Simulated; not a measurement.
# How the atoms sit in BiSe

BiSe, orthorhombic, space group Pnma (No. 62); a = 8.647 Å, b = 4.123 Å and c = 6.071 Å. Cell and atoms were relaxed with PBEsol.

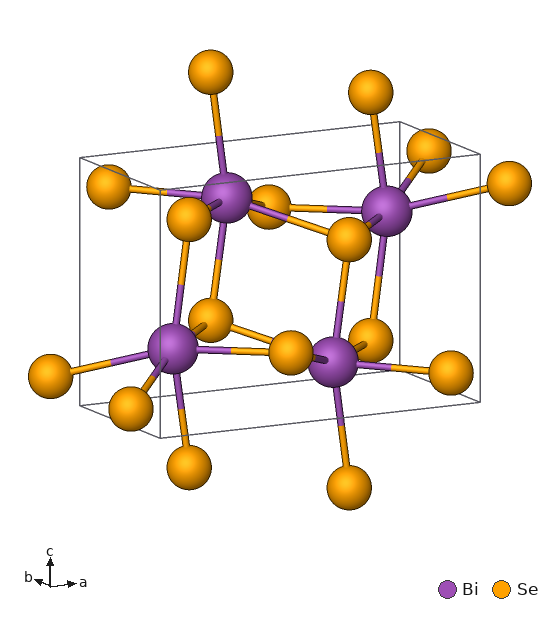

The frame is the conventional cell. Atoms beyond the cell are drawn where they complete the neighbours of those inside.

Around each Bi lie six Se, three at 2.94–2.98 Å and three at 3.15 Å. Each Se is bound to six Bi. Taken together, the bonds run through the whole crystal in three dimensions.

The conventional cell holds 4 formula units in 216.4 Å³, which makes a density of 8.84 g/cm³.

The run (cell relaxation, PBEsol, BiSe, 8 atoms, k-mesh 8×6×4, cutoff 420 eV) took 2.5 min on 4 threads of Arm Neoverse V2, shared host.
